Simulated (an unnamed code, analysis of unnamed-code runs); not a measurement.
# A hop of Lu in SrMg2Sb2 (P-3m1), charge −1, part 3 of 3

How high is the barrier when Lu changes place in SrMg2Sb2 (P-3m1)? The case: Lu_Mg exchanging with V_Mg, charge −1, in a cell of 40 host atoms with 1 site emptied and Lu put on another atom's site.

unnamed code; plane-wave PAW DFT, PBEsol; nudged elastic band between two relaxed defect structures at fixed charge in a uniform background.

So far: The starting structure; Relaxation of the start point, charge −1; Relaxation of the end point, charge −1.

## 4. Nudged elastic band, charge −1

5 movable images are laid between the ends on a pair-potential path, which keeps atoms from colliding in the first guess. Each image feels the true force across the path and a spring force along it. The highest image is set to climb to the top of the path.

This step: plane-wave PAW DFT, PBEsol; nudged elastic band between two relaxed defect structures at fixed charge in a uniform background.

Contents of qm1.neb/input.yaml:

```yaml
crystal:
  lattice:
    - [9.39231078, 0.0, 0.0]
    - [-4.69615539, 8.13397974, 0.0]
    - [0.0, 0.0, 15.49729781]
  atoms:
    - { symbol: Sr, position: [-0.00133868, -0.00270385, -0.00093623] }
    - { symbol: Mg, position: [0.33222138, 0.16832137, 0.19166577] }
    - { symbol: Mg, position: [0.16484818, 0.33053497, 0.314989] }
    - { symbol: Sb, position: [0.16439773, 0.3290351, 0.12705794] }
    - { symbol: Sb, position: [0.33473026, 0.16715179, 0.37547986] }
    - { symbol: Sr, position: [-0.00099497, -0.00097775, 0.50350864] }
    - { symbol: Mg, position: [0.32331183, 0.16003511, 0.67866288] }
    - { symbol: Lu, position: [0.17873204, 0.35817816, 0.80988624] }
    - { symbol: Sb, position: [0.16733298, 0.33545394, 0.62447563] }
    - { symbol: Sb, position: [0.32897134, 0.16878009, 0.86362352] }
    - { symbol: Sr, position: [-0.00879305, 0.50125282, 0.00323774] }
    - { symbol: Mg, position: [0.33276683, 0.66575024, 0.18259336] }
    - { symbol: Mg, position: [0.16848988, 0.83643395, 0.31448915] }
    - { symbol: Sb, position: [0.16903363, 0.83843546, 0.12466899] }
    - { symbol: Sb, position: [0.33284708, 0.6663164, 0.36709734] }
    - { symbol: Sr, position: [0.00838163, 0.50529899, 0.50541103] }
    - { symbol: Mg, position: [0.17299227, 0.81762493, 0.80611096] }
    - { symbol: Sb, position: [0.16271708, 0.83317765, 0.62401333] }
    - { symbol: Sb, position: [0.33597421, 0.67244188, 0.89964138] }
    - { symbol: Sr, position: [0.50582629, 0.01227111, 0.00597855] }
    - { symbol: Mg, position: [0.83574845, 0.16837147, 0.19156639] }
    - { symbol: Mg, position: [0.66635426, 0.33355266, 0.32009454] }
    - { symbol: Sb, position: [0.66747439, 0.33546628, 0.1343802] }
    - { symbol: Sb, position: [0.8315382, 0.16715908, 0.37530426] }
    - { symbol: Sr, position: [0.4928368, -0.01382366, 0.50967996] }
    - { symbol: Mg, position: [0.83606232, 0.16008995, 0.67875104] }
    - { symbol: Mg, position: [0.66683085, 0.33434988, 0.80669507] }
    - { symbol: Sb, position: [0.66505839, 0.33068718, 0.62249468] }
    - { symbol: Sb, position: [0.83918167, 0.16893593, 0.86375456] }
    - { symbol: Sr, position: [0.5097559, 0.50124538, 0.00316734] }
    - { symbol: Mg, position: [0.83580685, 0.67219472, 0.18967163] }
    - { symbol: Mg, position: [0.66715562, 0.83653015, 0.31427576] }
    - { symbol: Sb, position: [0.66905002, 0.83850516, 0.1243923] }
    - { symbol: Sb, position: [0.83415312, 0.66939673, 0.37370679] }
    - { symbol: Sr, position: [0.49636354, 0.50544096, 0.50546433] }
    - { symbol: Mg, position: [0.83749658, 0.67547049, 0.68237767] }
    - { symbol: Mg, position: [0.64441224, 0.81781616, 0.80636166] }
    - { symbol: Sb, position: [0.66964042, 0.83310799, 0.62433255] }
    - { symbol: Sb, position: [0.83075089, 0.66173113, 0.87111066] }
total_charge: -1
basis:
  ecutwfc: 420
  xc_grid: 2
hamiltonian:
  xc: pbesol
kpoints:
  mp_grid: { grid: [1, 1, 1] }
scf:
  occupations: { method: fermi_dirac, width: 0.01 }
  max_iter: 150
output:
  forces: true
neb:
  images: 5
  f_tol: 0.03
  climbing: true
  initial_path: idpp
  max_iterations: 45
  order_check: false
  final_atoms:
    - { symbol: Sr, position: [0.00820264, 0.01700125, -0.00596348] }
    - { symbol: Mg, position: [0.33222052, 0.1659855, 0.18973132] }
[... 4 atom lines left out ...]
    - { symbol: Mg, position: [0.32770582, 0.18468197, 0.69700696] }
    - { symbol: Lu, position: [0.32147003, 0.64344527, 0.69454902] }
    - { symbol: Sb, position: [0.16463091, 0.32986469, 0.60392183] }
    - { symbol: Sb, position: [0.33790445, 0.16977339, 0.87912197] }
[... 6 atom lines left out ...]
    - { symbol: Mg, position: [0.17729045, 0.84235467, 0.8251542] }
    - { symbol: Sb, position: [0.17208997, 0.83333742, 0.6404169] }
    - { symbol: Sb, position: [0.33355089, 0.66768334, 0.88014802] }
[... 6 atom lines left out ...]
    - { symbol: Mg, position: [0.85646306, 0.18475313, 0.69707737] }
[... 2 atom lines left out ...]
    - { symbol: Sb, position: [0.8310841, 0.16971725, 0.87921398] }
[... 5 atom lines left out ...]
    - { symbol: Sr, position: [0.50978603, 0.50162979, 0.50044684] }
[... 1 atom line left out ...]
    - { symbol: Mg, position: [0.6644887, 0.842351, 0.82517221] }
    - { symbol: Sb, position: [0.66073277, 0.83337607, 0.64043605] }
    - { symbol: Sb, position: [0.83542983, 0.67135856, 0.88080439] }
```

On the command line:

```bash
> dft run input.yaml --threads 4 --pin off --max-ram 7536MiB --backend cpu --events-out ev --progress --plain --runs-dir out
```

Numbers of over 12 decimals in the logs are rounded to 6 here.

The program printed:

```text
[...]
Warning: neb: disabling space-group detection — the band's intermediate images generally break the endpoint symmetry, so no spatial operation reduces the k-mesh or symmetrises the density, except that a semilocal band can use its path's symmetry ahead of [...]
[...]
parallel-image band execution: 2 concurrent image workers
NEB image 0
Crystal: 39 atoms, lattice volume = 1183.945 Å³
Basis set: ecut = 420 eV, 23175 PW (Γ), exchange–correlation on 128×128×216 points (8 copies of the dense FFT grid, shifted against one another)
Bands: 292, of which v1, the nominal top of the filled ones, is band 243 counted from 1 (242 counted from 0)
Symmetry: 1 space group operations
k-points: 1
[...]
SCF iter   1: F=—  HF=-171860.108739 eV  |F-HF|=—  |Δ(HF+E_count)|=         —  Δρ=7.39e-3  dr2=6.58e-1  ethr=1.77e-3  ⟨swp⟩=11.0  Hψ=1553  notcnv=0  defer=7
[...]
SCF iter  10: F=-171859.837786 eV  HF=-171859.837786 eV  |F-HF|=5.47e-8  |Δ(HF+E_count)|=   6.71e-8  Δρ=1.56e-6  dr2=9.56e-8  ethr=2.06e-11  ⟨swp⟩=6.0  Hψ=1262  notcnv=0
SCF 1 converged in 10 iterations: F = -171859.837786 eV  dr2 = 9.56e-8
[...]
NSCF: frozen V_eff on 1 k-points
NEB image 6
SCF iter   1: F=—  HF=-171860.108924 eV  |F-HF|=—  |Δ(HF+E_count)|=         —  Δρ=7.39e-3  dr2=6.60e-1  ethr=1.77e-3  ⟨swp⟩=10.0  Hψ=1473  notcnv=0  defer=16
[...]
SCF iter  10: F=-171859.837667 eV  HF=-171859.837667 eV  |F-HF|=5.40e-8  |Δ(HF+E_count)|=   6.86e-8  Δρ=1.55e-6  dr2=9.36e-8  ethr=2.06e-11  ⟨swp⟩=5.0  Hψ=1260  notcnv=0
SCF 2 converged in 10 iterations: F = -171859.837667 eV  dr2 = 9.36e-8
[...]
NEB end point (image 0): max|allowed force component| = 1.396e-2 eV/Å (the criterion of neb.relax_end_points is 1.000e-2)
NEB end point (image 6): max|allowed force component| = 1.306e-2 eV/Å (the criterion of neb.relax_end_points is 1.000e-2)
NEB image 1
SCF iter   1: F=—  HF=-171859.591097 eV  |F-HF|=—  |Δ(HF+E_count)|=         —  Δρ=7.45e-3  dr2=7.11e-1  ethr=1.77e-3  ⟨swp⟩=11.0  Hψ=1554  notcnv=0  defer=6
[...]
SCF iter  11: F=-171859.313373 eV  HF=-171859.313373 eV  |F-HF|=2.00e-8  |Δ(HF+E_count)|=   2.53e-9  Δρ=6.87e-7  dr2=1.70e-8  ethr=2.06e-11  ⟨swp⟩=5.0  Hψ=1071  notcnv=0
SCF 3 converged in 11 iterations: F = -171859.313373 eV  dr2 = 1.70e-8
NEB image 2
SCF iter   1: F=—  HF=-171858.723955 eV  |F-HF|=—  |Δ(HF+E_count)|=         —  Δρ=7.58e-3  dr2=8.56e-1  ethr=1.77e-3  ⟨swp⟩=10.0  Hψ=1475  notcnv=0  defer=34
[...]
SCF iter  11: F=-171858.423114 eV  HF=-171858.423114 eV  |F-HF|=1.29e-8  |Δ(HF+E_count)|=   2.24e-9  Δρ=8.14e-7  dr2=1.49e-8  ethr=1.81e-11  ⟨swp⟩=5.0  Hψ=1087  notcnv=0
SCF 4 converged in 11 iterations: F = -171858.423114 eV  dr2 = 1.49e-8
NEB image 3
SCF iter   1: F=—  HF=-171858.276515 eV  |F-HF|=—  |Δ(HF+E_count)|=         —  Δρ=7.74e-3  dr2=9.96e-1  ethr=1.77e-3  ⟨swp⟩=11.0  Hψ=1760  notcnv=0  defer=7
[...]
SCF iter  11: F=-171857.968962 eV  HF=-171857.968962 eV  |F-HF|=1.50e-8  |Δ(HF+E_count)|=   6.55e-9  Δρ=9.42e-7  dr2=2.32e-8  ethr=2.06e-11  ⟨swp⟩=5.0  Hψ=1187  notcnv=0
SCF 5 converged in 11 iterations: F = -171857.968962 eV  dr2 = 2.32e-8
NEB image 4
SCF iter   1: F=—  HF=-171858.711543 eV  |F-HF|=—  |Δ(HF+E_count)|=         —  Δρ=7.60e-3  dr2=8.74e-1  ethr=1.77e-3  ⟨swp⟩=10.0  Hψ=1475  notcnv=0  defer=15
[...]
SCF iter  11: F=-171858.407667 eV  HF=-171858.407667 eV  |F-HF|=2.21e-8  |Δ(HF+E_count)|=   8.21e-9  Δρ=8.21e-7  dr2=2.45e-8  ethr=2.06e-11  ⟨swp⟩=5.0  Hψ=1074  notcnv=0
SCF 6 converged in 11 iterations: F = -171858.407667 eV  dr2 = 2.45e-8
NEB image 5
SCF iter   1: F=—  HF=-171859.572834 eV  |F-HF|=—  |Δ(HF+E_count)|=         —  Δρ=7.46e-3  dr2=7.12e-1  ethr=1.77e-3  ⟨swp⟩=11.0  Hψ=1555  notcnv=0  defer=8
[...]
SCF iter  11: F=-171859.294893 eV  HF=-171859.294893 eV  |F-HF|=1.69e-8  |Δ(HF+E_count)|=   2.85e-9  Δρ=7.47e-7  dr2=1.81e-8  ethr=2.06e-11  ⟨swp⟩=5.0  Hψ=1179  notcnv=0
SCF 7 converged in 11 iterations: F = -171859.294893 eV  dr2 = 1.81e-8
NEB iter   1: max|band force component| = 1.697e0 eV/Å  barrier→ = 1.8688 eV  barrier← = 1.8687 eV  Δτ_max = 0.2000 Å  (75 SCF iters)
[... from here on, the SCF cycles and remarks between the steps are left out ...]
NEB iter   2: max|band force component| = 9.481e-1 eV/Å  barrier→ = 1.2310 eV  barrier← = 1.2309 eV  Δτ_max = 0.1995 Å  (52 SCF iters)
NEB iter   3: max|band force component| = 4.134e-1 eV/Å  barrier→ = 0.9759 eV  barrier← = 0.9758 eV  CI = image 3  Δτ_max = 0.1988 Å  (50 SCF iters)
NEB iter   4: max|band force component| = 1.805e-1 eV/Å  barrier→ = 0.8123 eV  barrier← = 0.8122 eV  CI = image 3  Δτ_max = 0.1974 Å  (45 SCF iters)
NEB iter   5: max|band force component| = 4.854e-1 eV/Å  barrier→ = 0.7191 eV  barrier← = 0.7190 eV  CI = image 3  Δτ_max = 0.0996 Å  (44 SCF iters)
NEB iter   6: max|band force component| = 1.961e-1 eV/Å  barrier→ = 0.6422 eV  barrier← = 0.6421 eV  CI = image 3  Δτ_max = 0.1996 Å  (41 SCF iters)
NEB iter   7: max|band force component| = 1.462e-1 eV/Å  barrier→ = 0.6182 eV  barrier← = 0.6180 eV  CI = image 3  Δτ_max = 0.1985 Å  (45 SCF iters)
[...]
NEB iter  15: max|band force component| = 4.067e-1 eV/Å  barrier→ = 0.6170 eV  barrier← = 0.6169 eV  CI = image 3  Δτ_max = 0.1984 Å  (43 SCF iters)
NEB iter  16: max|band force component| = 1.260e-1 eV/Å  barrier→ = 0.5756 eV  barrier← = 0.5755 eV  CI = image 3  Δτ_max = 0.1998 Å  (45 SCF iters)
NEB iter  17: max|band force component| = 4.459e-2 eV/Å  barrier→ = 0.5822 eV  barrier← = 0.5821 eV  CI = image 3  Δτ_max = 0.2000 Å  (47 SCF iters)
NEB iter  18: max|band force component| = 7.581e-1 eV/Å  barrier→ = 0.6121 eV  barrier← = 0.6120 eV  CI = image 2  Δτ_max = 0.1004 Å  (44 SCF iters)
NEB iter  19: max|band force component| = 4.472e-1 eV/Å  barrier→ = 0.5983 eV  barrier← = 0.5982 eV  CI = image 3  Δτ_max = 0.0671 Å  (44 SCF iters)
NEB iter  20: max|band force component| = 7.183e-1 eV/Å  barrier→ = 0.5797 eV  barrier← = 0.5796 eV  CI = image 2  Δτ_max = 0.1993 Å  (40 SCF iters)
NEB iter  21: max|band force component| = 5.187e-1 eV/Å  barrier→ = 0.5790 eV  barrier← = 0.5789 eV  CI = image 3  Δτ_max = 0.0869 Å  (42 SCF iters)
NEB iter  22: max|band force component| = 6.027e-1 eV/Å  barrier→ = 0.5771 eV  barrier← = 0.5770 eV  CI = image 2  Δτ_max = 0.1136 Å  (42 SCF iters)
NEB iter  23: max|band force component| = 3.134e-2 eV/Å  barrier→ = 0.5782 eV  barrier← = 0.5780 eV  CI = image 2  Δτ_max = 0.0105 Å  (43 SCF iters)
NEB iter  24: max|band force component| = 1.773e-2 eV/Å  barrier→ = 0.5781 eV  barrier← = 0.5780 eV  CI = image 2  Δτ_max = 0.0000 Å  (30 SCF iters)
SCF converged after 6 iterations
Free energy (F): -171859.259701 eV
[...]
Internal energy: -171859.259701 eV  (E = F + TS)
E sigma→0 (E₀):  -171859.259701 eV
Fermi energy:    7.602727 eV
[...]
--- Forces (eV/Å), atoms counted from 1 ---
  atom   1  Sr    -0.00039416    -0.00020287     0.00010319
  atom   2  Mg    -0.00000373     0.00048789     0.00000677
  [... 4 atoms left out ...]
  atom   7  Mg     0.00087621    -0.00180948    -0.00030609
  atom   8  Lu     0.00169822    -0.00254033     0.00286198
  atom   9  Sb    -0.00029793     0.00241367    -0.00095064
  atom  10  Sb     0.00023532     0.00026120     0.00025389
  [... 6 atoms left out ...]
  atom  17  Mg     0.00109196     0.00054064     0.00034552
  [... 1 atom left out ...]
  atom  19  Sb    -0.00007778     0.00008870    -0.00240802
  [... 6 atoms left out ...]
  atom  26  Mg    -0.00087552    -0.00043224     0.00046864
  [... 2 atoms left out ...]
  atom  29  Sb     0.00252117     0.00190002    -0.00221016
  [... 7 atoms left out ...]
  atom  37  Mg    -0.00037703    -0.00010151     0.00046246
  atom  38  Sb    -0.00143628    -0.00128267     0.00003500
  [... 1 atom left out ...]
  max |Σ_I F_I| component: 9.81e-6 eV/Å
--- Band table (eV) ---
[...]
this run last wrote the band of iteration 24 to <dir>
--- NEB band (7 images, 24 band iterations, 1061 SCF iterations) ---
  forward barrier  = 0.578085 eV
  backward barrier = 0.577966 eV
  lagrangian_above_aufbau_ev (what the smearing adds, to first order; not taken off the barriers): saddle image -0.000000 eV, end points -0.000000 and -0.000000 eV
  climbing image's point = of an order that was not read
  energies are F+E_penalty+E_count in eV, relative to image 0
  image     s (Å)  Δ vs image 0  max|band force component| (eV/Å)
      0    0.0000      0.000000                                 —
      1    1.1313      0.199718                          9.177e-4
  *   2    2.2626      0.578085                          5.398e-3
      3    3.1065      0.571751                          1.773e-2
      4    3.9504      0.472797                          1.372e-2
      5    4.7943      0.108916                          1.988e-3
      6    5.6382      0.000119                                 —
  climbing-image geometry (image 2):
  cell:  # Å, volume = 1183.9450 Å³
    - [9.39231078, 0.0, 0.0]
    - [-4.69615539, 8.13397974, 0.0]
    - [0.0, 0.0, 15.49729781]
  atoms:
    - { symbol: Sr, position: [0.002537, 0.020748, -0.005647] }
    - { symbol: Mg, position: [0.332282, 0.171802, 0.190924] }
    - { symbol: Mg, position: [0.162426, 0.327399, 0.321524] }
    - { symbol: Sb, position: [0.159234, 0.334395, 0.135612] }
    - { symbol: Sb, position: [0.333446, 0.158886, 0.376668] }
    - { symbol: Sr, position: [-0.012454, -0.020323, 0.491441] }
    - { symbol: Mg, position: [0.312931, 0.143740, 0.688487] }
    - { symbol: Lu, position: [0.188559, 0.471842, 0.764784] }
    - { symbol: Sb, position: [0.163170, 0.305797, 0.600460] }
    - { symbol: Sb, position: [0.336812, 0.181767, 0.869467] }
    - { symbol: Sr, position: [-0.005971, 0.500701, 0.005045] }
    - { symbol: Mg, position: [0.336230, 0.676397, 0.176678] }
    - { symbol: Mg, position: [0.168116, 0.836396, 0.305316] }
    - { symbol: Sb, position: [0.174169, 0.850378, 0.112480] }
    - { symbol: Sb, position: [0.325082, 0.666877, 0.364627] }
    - { symbol: Sr, position: [-0.000586, 0.498301, 0.500597] }
    - { symbol: Mg, position: [0.172875, 0.837266, 0.837862] }
    - { symbol: Sb, position: [0.180671, 0.750755, 0.667182] }
    - { symbol: Sb, position: [0.353095, 0.693071, 0.913331] }
    - { symbol: Sr, position: [0.516415, 0.037049, 0.002830] }
    - { symbol: Mg, position: [0.832575, 0.167657, 0.196388] }
    - { symbol: Mg, position: [0.663943, 0.325529, 0.321699] }
    - { symbol: Sb, position: [0.672385, 0.341961, 0.139388] }
    - { symbol: Sb, position: [0.824958, 0.154264, 0.386985] }
    - { symbol: Sr, position: [0.487214, -0.024248, 0.509046] }
    - { symbol: Mg, position: [0.836770, 0.164577, 0.667980] }
    - { symbol: Mg, position: [0.664001, 0.340995, 0.807904] }
    - { symbol: Sb, position: [0.643061, 0.324373, 0.620458] }
    - { symbol: Sb, position: [0.877375, 0.218074, 0.846233] }
    - { symbol: Sr, position: [0.498764, 0.494254, 0.001811] }
    - { symbol: Mg, position: [0.842418, 0.681604, 0.182107] }
    - { symbol: Mg, position: [0.661832, 0.829502, 0.311500] }
    - { symbol: Sb, position: [0.675759, 0.846144, 0.126591] }
    - { symbol: Sb, position: [0.835890, 0.663148, 0.365222] }
    - { symbol: Sr, position: [0.502721, 0.509661, 0.503752] }
    - { symbol: Mg, position: [0.846068, 0.662652, 0.693229] }
    - { symbol: Mg, position: [0.656964, 0.839459, 0.810773] }
    - { symbol: Sb, position: [0.689731, 0.831771, 0.629166] }
    - { symbol: Sb, position: [0.820708, 0.672657, 0.881124] }
```

It took 18 min on 4 threads of Intel Xeon Platinum 8175M at 2.50GHz (Skylake/Cascade Lake), shared host; peak memory 3 GiB.

The path, image by image:

```tsv
image	path (Å)	energy (eV)	Lu8: x, y, z (Å)
0	0.000	0.0000	-0.003, 2.913, 12.551
1	1.131	0.1997	-0.049, 3.220, 12.277
2	2.263	0.5781	-0.445, 3.838, 11.852
3	3.107	0.5718	-0.530, 4.172, 11.566
4	3.950	0.4728	-0.162, 4.662, 11.238
5	4.794	0.1089	-0.020, 5.018, 10.967
6	5.638	0.0001	-0.002, 5.234, 10.764
```

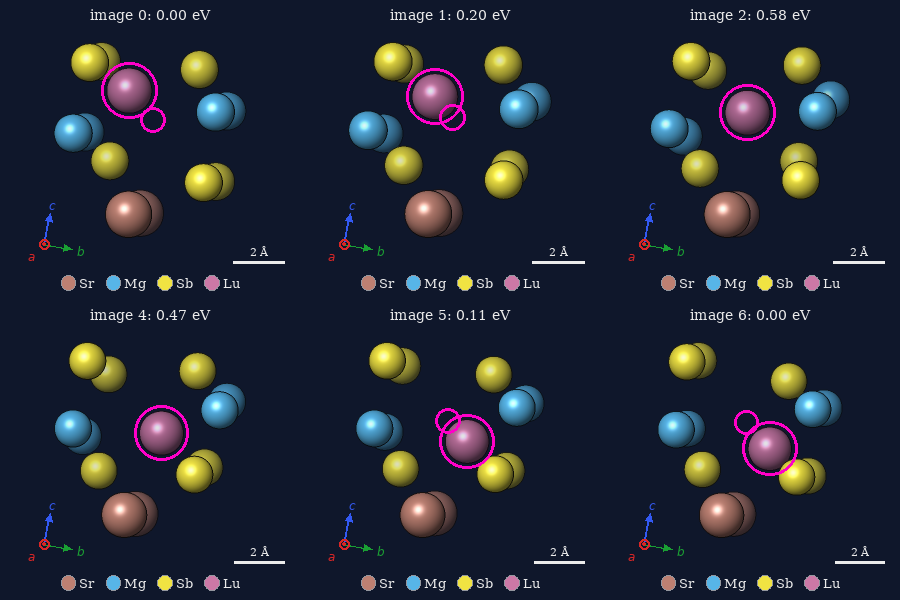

Images along the path; Lu8 is ringed. A ring with no atom in it marks the middle of the ideal hop.

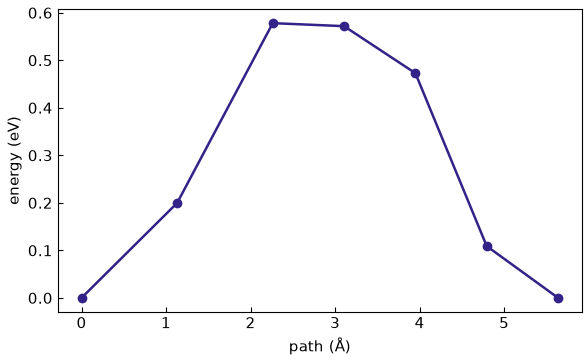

Energy along the path.

Read from the output:

| Property | Result |
| --- | --- |
| free energy | -171859.2597 eV |
| barrier forward | 0.5781 eV |
| barrier backward | 0.5780 eV |
| end less start | 1.19e-4 eV |
| hop length | 2.929 Å |

Track of the atom that was set to move:

```tsv
image	x (Å)	y (Å)	z (Å)	nearest neighbour	distance (Å)
0	-0.003	2.913	12.55	Sb	2.879
1	-0.049	3.22	12.28	Sb	2.901
2	-0.445	3.838	11.85	Sb	2.933
3	-0.53	4.172	11.57	Sb	2.929
4	-0.162	4.662	11.24	Sb	2.909
5	-0.02	5.018	10.97	Sb	2.896
6	-0.002	5.234	10.76	Sb	2.883
```

The band met its tolerance of 0.03 eV/Å after 24 iterations, with image 2 on top (the start counts as 0). Lu8, which moves farthest between the ends, has 4 Sb at 2.88 to 2.91 Å nearest at the start and 4 Sb at 2.93 to 3.06 Å at the top.

## 5. Outcome

* barrier forward: 0.58 eV
* barrier backward: 0.58 eV
* end less start: 0.00 eV
* hop length: 2.93 Å
* band iterations, as the log counts them: 24

**Reading.** The top of the band lies 0.58 eV above the start and 0.58 eV above the end, which are alike in energy and neighbours. With an assumed prefactor of 1e13 per second it gives one hop a second along this one path at about 220 K; whether such hops link up through the crystal wasn't checked. The order of the top as a saddle was not checked for all atoms, so a bent path could be lower. No image-charge correction is applied; it largely cancels along a path if the charge stays localised alike. Limits: sampling at the zone centre alone can move energies of charged and open-shell states by tenths of an eV or more in cells of this size; spin–orbit coupling, which can matter with heavy atoms, is left out.

[Logs are printed without paths, hosts, clocks, repeated set-up lines and the standing remarks that a program may print on its own settings, such as how far it seeks lower states.]

[Hosts, paths, dates, database ids (printed as entryN), source tags and the programs' standing remarks are cut or masked in the printed files.]
